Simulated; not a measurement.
Geometry relaxation, with input and output: Al$_{18}$N (part 1 of 2)

- system: Al$_{18}$N (slab, 19 atoms in the cell)
- method: DFT PBE, scalar-relativistic, plane waves, PAW, PAW set soft_1, no spin polarisation

The structure derives from a Materials Project entry. The input holds or restrains some coordinates. Forces given for the steps count only the free coordinates. Figures and captions count atoms from 1; the log counts them from 0 in places.

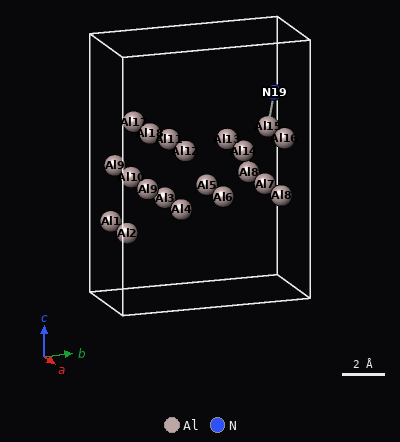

*The structure as given in the input (ball-and-stick view of the cell of the calculation, with the vacuum cut short, seen slightly off an axis; atoms are numbered from 1 in the order of the input). An atom can appear more than once, as a periodic image.*

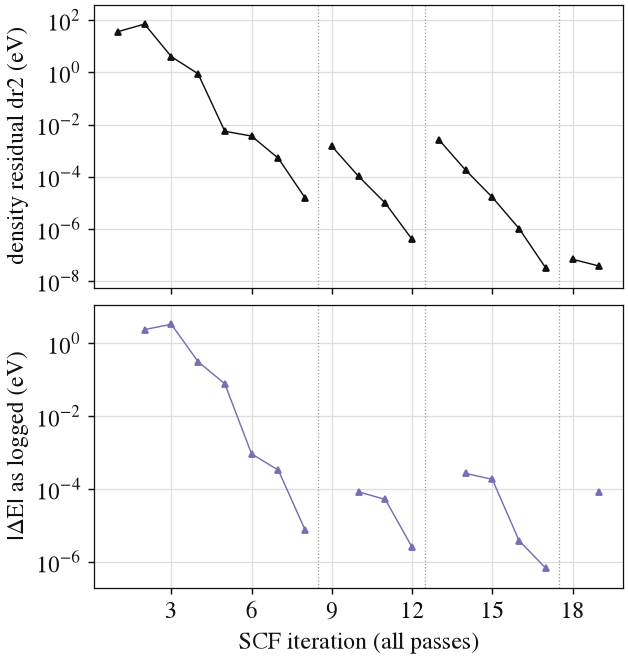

*Convergence of the self-consistent field: density residual dr2 and size of the energy change against the SCF iteration. The dotted lines part the SCF passes of the relaxation: geometry steps, rejected trials and re-solves on a re-selected basis.*

The passes take 8, 4, 5 and 2 iterations.

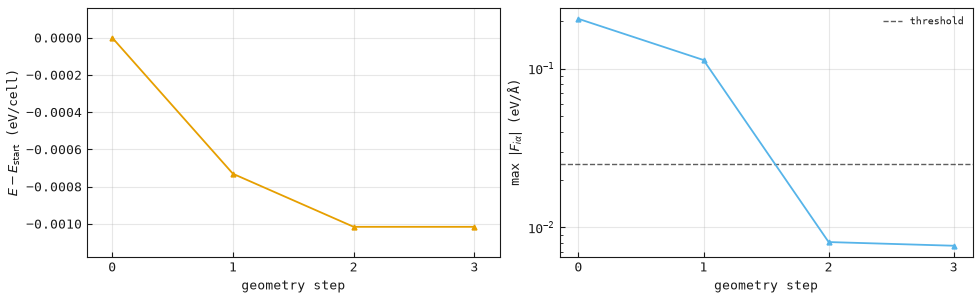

*Progress of the restrained relaxation, step by step (the first geometry is step 0 here and step 1 in the log).*

N19 moves most: 0.010 Å. Al stays in place. The cell doesn't change. Among the contacts that change: Al15–N19 1.771 → 1.762 Å. Over 3 geometry steps the energy falls by 1.0 meV per cell of the calculation. The largest force component goes from 0.21 to 0.0077 eV/Å. (Atoms are counted from 1 in the order of the input.)

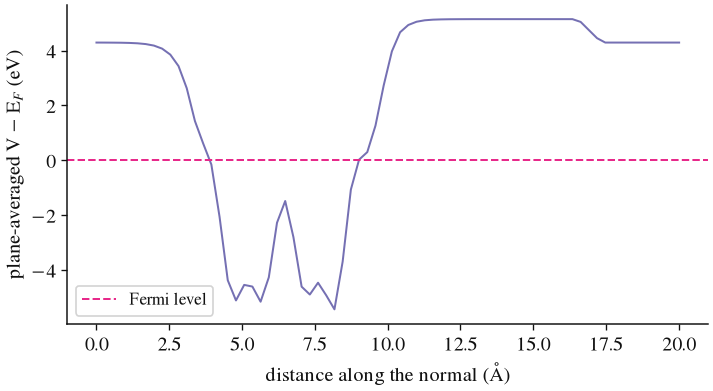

*Plane average of the electrostatic potential energy of an electron across the cell, from the Fermi level.*

The vacuum level lies 5.15 eV above the Fermi level on the upper side and 4.29 eV on the lower.

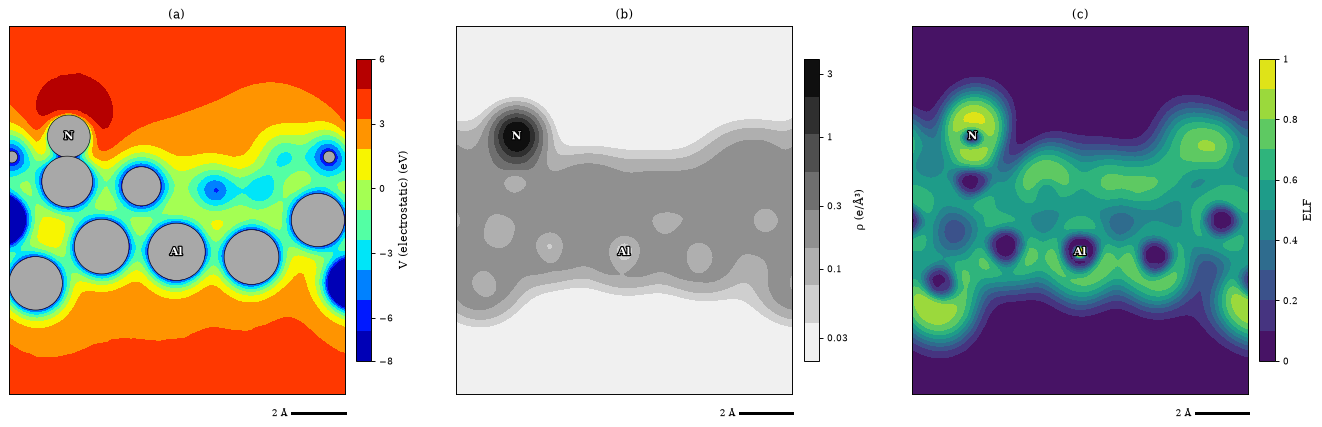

*(a) electrostatic potential energy of an electron; (b) valence charge density (pseudo); (c) electron localisation function on the (110) plane of the calculation cell, a cut from vacuum to vacuum. Grey discs, where drawn, cover atomic cores.*

The density dies away to nearly zero in the vacuum. Core electrons are frozen (PAW), so the fields are smoothed inside the atomic spheres.

These pictures come from the run below.

The input
```yaml
crystal:
  lattice:
    - [5.707086311, 0.0, 0.0]
    - [-1.4267715777, 9.7014842373, 0.0]
    - [0.0, 0.0, 20.2903703481]
  atoms:
    - { symbol: Al, position: [0.2662216041, 0.0648864163, 0.1971378507] }
    - { symbol: Al, position: [0.7662216041, 0.0648864163, 0.1971378507] }
    - { symbol: Al, position: [0.3354806058, 0.3419224231, 0.2462112388] }
    - { symbol: Al, position: [0.8354806058, 0.3419224231, 0.2462112388] }
    - { symbol: Al, position: [0.1493324061, 0.5973296244, 0.2560259164] }
    - { symbol: Al, position: [0.6493324061, 0.5973296244, 0.2560259164] }
    - { symbol: Al, position: [0.4631842064, 0.8527368258, 0.2658405941] }
    - { symbol: Al, position: [0.9631842064, 0.8527368258, 0.2658405941] }
    - { symbol: Al, position: [0.031977207, 0.1277109165, 0.3154271774] }
    - { symbol: Al, position: [0.531977207, 0.1277109165, 0.3154271774] }
    - { symbol: Al, position: [0.0997917582, 0.4042231291, 0.3707799915] }
    - { symbol: Al, position: [0.5997917582, 0.4042231291, 0.3707799915] }
    - { symbol: Al, position: [0.4144000518, 0.6596656508, 0.3785021759] }
    - { symbol: Al, position: [0.9144000518, 0.6596656508, 0.3785021759] }
    - { symbol: Al, position: [0.2263076905, 0.9110819252, 0.3874246333] }
    - { symbol: Al, position: [0.7263076905, 0.9110819252, 0.3874246333] }
    - { symbol: Al, position: [0.296242721, 0.1814071991, 0.4332286793] }
    - { symbol: Al, position: [0.796242721, 0.1814071991, 0.4332286793] }
    - { symbol: "N", position: [0.296242721, 0.9314071991, 0.4722409416] }
basis:
  ecutwfc: 420
kpoints:
  mp_grid: { grid: [5, 3, 1] }
hamiltonian:
  xc: pbe
  pseudopotentials: { kind: paw, paw: { folder: soft_1 } }
scf:
  occupations: { method: gaussian, width: 0.1 }
output:
  forces: true
  eigenvalues: true
  write_density: true
  write_potential: true
  elf: true
  volumetric_format: npy
relax:
  adjacent_minimum: "off"
  f_tol: 0.025
  max_steps: 16
  constraints:
    - { sites: [0, 1, 2, 3, 4, 5, 6, 7, 8, 9, 10, 11, 12, 13, 14, 15, 16, 17] }
    - { sites: [18], fix: xy }
efield:
  axis: 3
  dipole_correction: true
  ramp_width: 0.04
```

Launch command:
```bash
dft run input.yaml --threads 2 --pin off --max-ram 6144MiB --backend cpu --events-out ev --progress --plain --runs-dir out
```

Log
```
Engine: dft, aarch64-unknown-linux-gnu
Pseudopotentials: kind: paw
Pseudopotential: Al, paw, valence charge 3, recommended cutoff 420 eV (normal), [file]
Pseudopotential: N, paw, valence charge 5, recommended cutoff 420 eV (normal), [file]
Functional definition: PBE
  parameter kappa = 0.804
  parameter beta = 0.06672455060314922
  exchange = pbe_x(kappa = kappa, mu = beta*pi^2/3)
  correlation = pbe_c(beta = beta)
Crystal: 19 atoms, lattice volume = 1123.421 Å³
Basis set: ecut = 420 eV, 22011 PW (Γ), exchange–correlation on 80×144×288 points (8 copies of the dense FFT grid, shifted against one another)
Bands: 49, of which v1, the nominal top of the filled ones, is band 30 counted from 1 (29 counted from 0)
Symmetry: 1 space group operations
Space group: P1 (ITA 1), of the structure as read, at distance tolerance 1.0e-4 Å
k-points: 8 of 15 (time reversal used)
Non-local potential: Al, projectors of the file, l = 0: 2, l = 1: 2, l = 2: 1
Non-local potential: N, projectors of the file, l = 0: 2, l = 1: 2, l = 2: 1
PAW form: soft (Blöchl's): semilocal exchange-correlation on the pseudo side does not see the compensation charge
PAW one-centre angular grid: Al, 110 points (default); XC on 64 Gauss nodes
PAW one-centre angular grid: N, 110 points (default); XC on 64 Gauss nodes
Initial density: superposition of atomic densities (neutral atoms: chi_scale 0, normalization atom)
Initial wavefunctions: pseudopotential atomic-orbital guess
Functional: x = pbe(κ = 0.804, μ = 0.2195149727645171), c = pbe(β = 0.06672455060314922)
SCF iter   1: F=—  HF=-10056.838096 eV  |F-HF|=—  |Δ(HF+E_count)|=         —  Δρ=3.43e-2  dr2=3.64e1  ethr=3.10e-3  p=0.000 e·Å  D=2.00e-7 V/Å  ΔV_dip=-0.00 eV  dr2_dipole=2.85e0  V_vac-E_F(+/−)=6.41/6.41 eV  ⟨swp⟩=9.9  Hψ=2518  notcnv=0
efield: sawtooth ramp at fractional position 0.8147 (placed from the atoms, in the widest stretch of the axis that holds none; the zero of the levels goes with the place), width 0.0400; the density the first Hamiltonian is built on has a dipole p = 0.000 e·Å; the dipole correction subtracts the counter field D = 2.00e-7 V/Å, which shifts the + side's vacuum level by -0.00 eV against the − side's; the planar-averaged density in the ramp window peaks in size at 2.2e-7 e/Å³
preconditioner: auto → LDOS  [metal: Δε(μ)=0.046 eV  Ē_g=6.120 eV  σ=0.100 eV  W_gap=0.25  n_scr=94 (ndim 8)  ℏωp=8.4 eV  f_vac=0.544  D(μ)=11.03/eV (n_scr^D=44)  β→1.0]
SCF iter   2: F=—  HF=-10054.424260 eV  |F-HF|=—  |Δ(HF+E_count)|=    2.41e0  Δρ=4.83e-2  dr2=7.12e1  ethr=3.10e-3  p=-0.380 e·Å  D=-6.12e-2 V/Å  ΔV_dip=1.24 eV  dr2_dipole=8.43e0  V_vac-E_F(+/−)=5.06/3.82 eV  ⟨swp⟩=4.0  Hψ=1116  notcnv=0  defer=87
SCF iter   3: F=—  HF=-10051.051637 eV  |F-HF|=—  |Δ(HF+E_count)|=    3.37e0  Δρ=9.54e-3  dr2=4.01e0  ethr=3.10e-3  p=-0.119 e·Å  D=-1.92e-2 V/Å  ΔV_dip=0.39 eV  dr2_dipole=4.85e-1  V_vac-E_F(+/−)=4.99/4.60 eV  ⟨swp⟩=3.1  Hψ=902  notcnv=0  defer=85
SCF iter   4: F=—  HF=-10050.735675 eV  |F-HF|=—  |Δ(HF+E_count)|=   3.16e-1  Δρ=4.78e-3  dr2=8.87e-1  ethr=3.10e-3  p=-0.190 e·Å  D=-3.06e-2 V/Å  ΔV_dip=0.62 eV  dr2_dipole=1.14e-1  V_vac-E_F(+/−)=5.09/4.47 eV  ⟨swp⟩=1.1  Hψ=355  notcnv=0  defer=85
SCF iter   5: F=—  HF=-10050.657604 eV  |F-HF|=—  |Δ(HF+E_count)|=   7.81e-2  Δρ=6.88e-4  dr2=5.54e-3  ethr=1.50e-3  p=-0.250 e·Å  D=-4.02e-2 V/Å  ΔV_dip=0.82 eV  dr2_dipole=1.05e-5  V_vac-E_F(+/−)=5.14/4.32 eV  ⟨swp⟩=1.8  Hψ=425  notcnv=0  defer=85
SCF iter   6: F=—  HF=-10050.658532 eV  |F-HF|=—  |Δ(HF+E_count)|=   9.28e-4  Δρ=3.53e-4  dr2=3.64e-3  ethr=9.39e-6  p=-0.267 e·Å  D=-4.29e-2 V/Å  ΔV_dip=0.87 eV  dr2_dipole=4.60e-4  V_vac-E_F(+/−)=5.16/4.29 eV  ⟨swp⟩=3.1  Hψ=812  notcnv=0  defer=85
SCF iter   7: F=—  HF=-10050.658202 eV  |F-HF|=—  |Δ(HF+E_count)|=   3.31e-4  Δρ=1.23e-4  dr2=5.12e-4  ethr=6.16e-6  p=-0.264 e·Å  D=-4.25e-2 V/Å  ΔV_dip=0.86 eV  dr2_dipole=8.15e-5  V_vac-E_F(+/−)=5.16/4.30 eV  ⟨swp⟩=1.1  Hψ=336  notcnv=0  defer=85
SCF iter   8: F=-10050.658186 eV  HF=-10050.658194 eV  |F-HF|=8.00e-6  |Δ(HF+E_count)|=   7.59e-6  Δρ=2.50e-5  dr2=1.56e-5  ethr=2.65e-8  p=-0.262 e·Å  D=-4.22e-2 V/Å  ΔV_dip=0.86 eV  dr2_dipole=7.31e-7  V_vac-E_F(+/−)=5.15/4.30 eV  ⟨swp⟩=35.5  Hψ=5318  notcnv=0
SCF 1 converged in 8 iterations: F = -10050.658186 eV  dr2 = 1.56e-5
  greatest PAW one-centre occupation: 0.833 electrons in one spin orbital (limit 2), on the N atom at site 18 (counted from 0), in its partial waves of l = 0
relax step   1: F+E_penalty+E_count = -10050.65818610 eV  Δ(F+E_penalty+E_count) = +0.000e0 eV  max|allowed force component| = 2.057e-1 eV/Å  Δτ_max = 0.0000 Å  (8 SCF iters, dr2 threshold 1.56e-5 eV, accepted)
Initial density: handed on by an earlier stage of this run
Initial wavefunctions: those handed on with the density
iter 1 solved again at ethr=2.56e-6 eV; its pass at ethr=3.10e-3 eV (dr2=1.51e-3 eV) is discarded
SCF iter   1: F=—  HF=-10050.658946 eV  |F-HF|=—  |Δ(HF+E_count)|=         —  Δρ=2.56e-4  dr2=1.48e-3  ethr=2.56e-6  p=-0.262 e·Å  D=-4.22e-2 V/Å  ΔV_dip=0.86 eV  dr2_dipole=1.07e-4  V_vac-E_F(+/−)=5.15/4.30 eV  ⟨swp⟩=1.0  Hψ=976  notcnv=0
efield: sawtooth ramp at fractional position 0.8147 (handed on by an earlier solve), width 0.0400; the density the first Hamiltonian is built on has a dipole p = -0.262 e·Å; the dipole correction subtracts the counter field D = -4.22e-2 V/Å, which shifts the + side's vacuum level by +0.86 eV against the − side's; the planar-averaged density in the ramp window peaks in size at 2.8e-7 e/Å³
preconditioner: auto → LDOS  [metal: Δε(μ)=0.020 eV  Ē_g=6.037 eV  σ=0.100 eV  W_gap=0.11  n_scr=94 (ndim 8)  ℏωp=8.5 eV  f_vac=0.571  D(μ)=9.28/eV (n_scr^D=28)  β→1.0]
SCF iter   2: F=—  HF=-10050.658862 eV  |F-HF|=—  |Δ(HF+E_count)|=   8.40e-5  Δρ=9.50e-5  dr2=1.04e-4  ethr=2.51e-6  p=-0.262 e·Å  D=-4.22e-2 V/Å  ΔV_dip=0.86 eV  dr2_dipole=5.45e-6  V_vac-E_F(+/−)=5.15/4.29 eV  ⟨swp⟩=2.1  Hψ=357  notcnv=0
SCF iter   3: F=—  HF=-10050.658914 eV  |F-HF|=—  |Δ(HF+E_count)|=   5.18e-5  Δρ=2.05e-5  dr2=9.80e-6  ethr=1.76e-7  p=-0.262 e·Å  D=-4.22e-2 V/Å  ΔV_dip=0.86 eV  dr2_dipole=8.17e-7  V_vac-E_F(+/−)=5.15/4.29 eV  ⟨swp⟩=2.0  Hψ=539  notcnv=0
SCF iter   4: F=-10050.658917 eV  HF=-10050.658917 eV  |F-HF|=9.28e-8  |Δ(HF+E_count)|=   2.54e-6  Δρ=4.17e-6  dr2=4.01e-7  ethr=4.48e-9  p=-0.262 e·Å  D=-4.22e-2 V/Å  ΔV_dip=0.86 eV  dr2_dipole=2.98e-8  V_vac-E_F(+/−)=5.15/4.29 eV  ⟨swp⟩=19.5  Hψ=3485  notcnv=0
SCF 2 converged in 4 iterations: F = -10050.658917 eV  dr2 = 4.01e-7
relax step   2: F+E_penalty+E_count = -10050.65891666 eV  Δ(F+E_penalty+E_count) = -7.306e-4 eV  max|allowed force component| = 1.132e-1 eV/Å  Δτ_max = 0.0045 Å  (4 SCF iters, dr2 threshold 2.64e-6 eV, accepted)
SCF iter   1: F=—  HF=-10050.659283 eV  |F-HF|=—  |Δ(HF+E_count)|=         —  Δρ=3.40e-4  dr2=2.66e-3  ethr=3.70e-5  p=-0.262 e·Å  D=-4.22e-2 V/Å  ΔV_dip=0.86 eV  dr2_dipole=1.87e-4  V_vac-E_F(+/−)=5.15/4.30 eV  ⟨swp⟩=1.0  Hψ=520  notcnv=0
efield: sawtooth ramp at fractional position 0.8147 (handed on by an earlier solve), width 0.0400; the density the first Hamiltonian is built on has a dipole p = -0.262 e·Å; the dipole correction subtracts the counter field D = -4.22e-2 V/Å, which shifts the + side's vacuum level by +0.86 eV against the − side's; the planar-averaged density in the ramp window peaks in size at 2.7e-7 e/Å³
preconditioner: auto → LDOS  [metal: Δε(μ)=0.019 eV  Ē_g=6.038 eV  σ=0.100 eV  W_gap=0.11  n_scr=94 (ndim 8)  ℏωp=8.5 eV  f_vac=0.571  D(μ)=9.29/eV (n_scr^D=28)  β→1.0]
SCF iter   2: F=—  HF=-10050.659013 eV  |F-HF|=—  |Δ(HF+E_count)|=   2.70e-4  Δρ=1.30e-4  dr2=1.81e-4  ethr=4.51e-6  p=-0.261 e·Å  D=-4.20e-2 V/Å  ΔV_dip=0.85 eV  dr2_dipole=7.12e-6  V_vac-E_F(+/−)=5.15/4.29 eV  ⟨swp⟩=1.1  Hψ=457  notcnv=0
SCF iter   3: F=—  HF=-10050.659198 eV  |F-HF|=—  |Δ(HF+E_count)|=   1.85e-4  Δρ=2.54e-5  dr2=1.64e-5  ethr=3.07e-7  p=-0.261 e·Å  D=-4.21e-2 V/Å  ΔV_dip=0.85 eV  dr2_dipole=1.30e-6  V_vac-E_F(+/−)=5.15/4.29 eV  ⟨swp⟩=2.0  Hψ=545  notcnv=0
SCF iter   4: F=—  HF=-10050.659201 eV  |F-HF|=—  |Δ(HF+E_count)|=   3.83e-6  Δρ=6.91e-6  dr2=1.04e-6  ethr=2.77e-8  p=-0.261 e·Å  D=-4.21e-2 V/Å  ΔV_dip=0.85 eV  dr2_dipole=5.41e-8  V_vac-E_F(+/−)=5.15/4.29 eV  ⟨swp⟩=1.1  Hψ=309  notcnv=0
SCF iter   5: F=-10050.659202 eV  HF=-10050.659202 eV  |F-HF|=3.20e-8  |Δ(HF+E_count)|=   6.68e-7  Δρ=1.35e-6  dr2=3.18e-8  ethr=1.36e-9  p=-0.261 e·Å  D=-4.20e-2 V/Å  ΔV_dip=0.85 eV  dr2_dipole=7.10e-10  V_vac-E_F(+/−)=5.15/4.29 eV  ⟨swp⟩=19.6  Hψ=3392  notcnv=0
SCF 3 converged in 5 iterations: F = -10050.659202 eV  dr2 = 3.18e-8
relax step   3: F+E_penalty+E_count = -10050.65920217 eV  Δ(F+E_penalty+E_count) = -2.855e-4 eV  max|allowed force component| = 8.098e-3 eV/Å  Δτ_max = 0.0054 Å  (5 SCF iters, dr2 threshold 8.01e-7 eV, accepted)
iter 1 solved again at ethr=1.11e-10 eV; its pass at ethr=3.10e-3 eV (dr2=6.56e-8 eV) is discarded
```

The PBE relaxation behind this (19 atoms in its input) took 3.2 min of wall time on 2 threads of Arm Neoverse N1, with a peak memory of 1.3 GiB. The host was shared, so the time is rough. The program was a development build.
